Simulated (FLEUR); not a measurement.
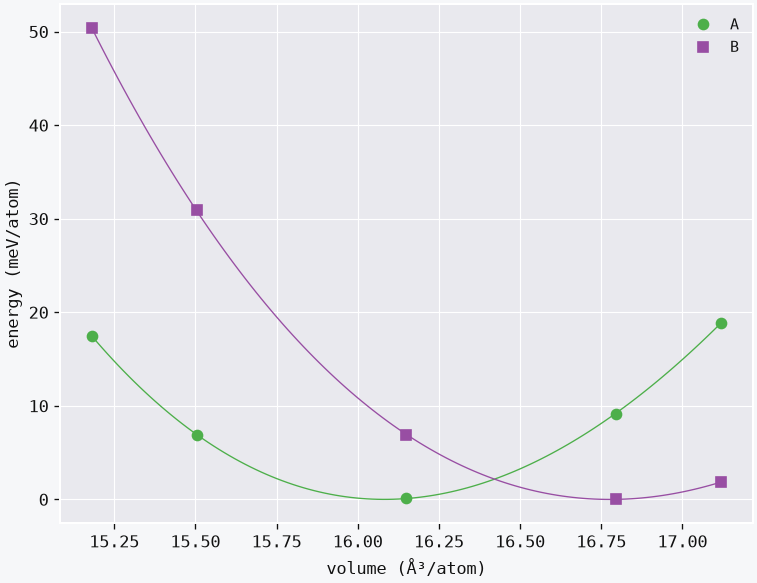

The figure compares two calculations of the energy against volume, each curve from its own zero. The first is for ScF₃, space group Pm-3m (No. 221).

The cell holds 4 atoms.

How it was computed, with FLEUR MaX-R8.1 (later development tree): all-electron LAPW DFT, no spin polarisation; energies at scaled volumes of the given cell, shape and fractions fixed, counted from the fit's minimum, third-order Birch-Murnaghan fit. Level: Wigner.

| setting | value |
| --- | --- |
| k mesh | 7×7×7 |
| occupations | Fermi–Dirac |
| smearing width | 0.05 eV |
| potentials | all electron |
| program settings | basis FLAPW, kmax 5.08 1/bohr |

In the second, the level changes from Wigner to PBE.

Question: Which of A and B is the second calculation, and what did the change do?

Answer: B. The equilibrium volume rises from 16.08 to 16.78 Å³/atom (+4.4 %) and the bulk modulus falls from 100 to 89 GPa (−11 %).

V0 and the bulk modulus come from third-order Birch–Murnaghan fits.
